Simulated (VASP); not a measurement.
# Band structure of MoS₂, by element

MoS₂, hexagonal, space group P6₃/mmc (No. 194), with a = 3.183 Å and c = 13.525 Å. Computed with PBE in VASP (7 × 7 × 2 k-points). The size of the dots shows how much of each state lies on each element, as shares of the weight projected on atoms.

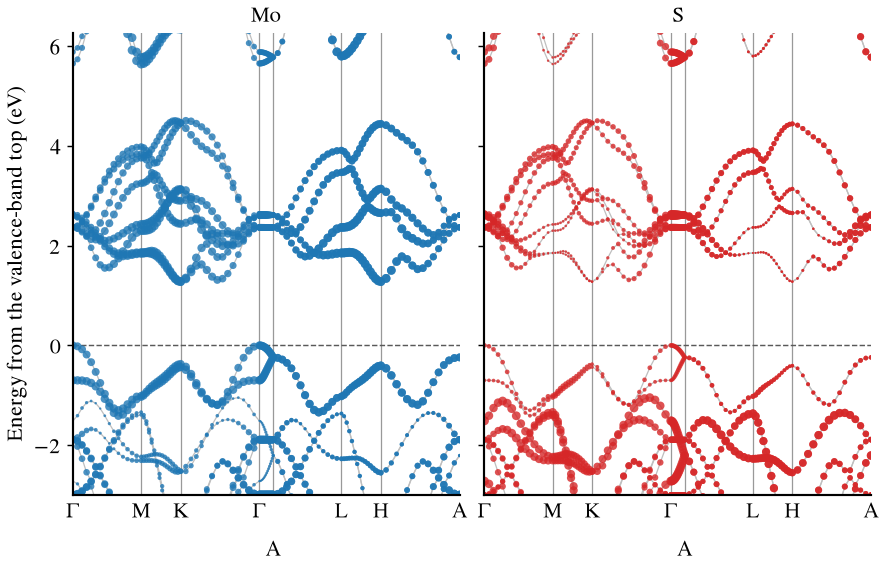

At the valence-band top, at Γ, 75 % of the weight lies on Mo and 25 % on S. At the conduction-band bottom, at K and H, 92 % of the weight lies on Mo and 8 % on S. On the lines shown, the highest filled state is at Γ, the lowest empty one at K and H. The gap between them is 1.28 eV and indirect; the smallest vertical gap is 1.66 eV, at K. Gaps from PBE tend to fall short of measured ones, often by a third or more. Spin–orbit coupling isn't included.

Run time: 60 s on 4 MPI ranks of AMD EPYC 9R45 (Zen 5), shared host (VASP, SCF and bands, PBE, MoS2, 6 atoms, k-mesh 7×7×2, cutoff 400 eV).
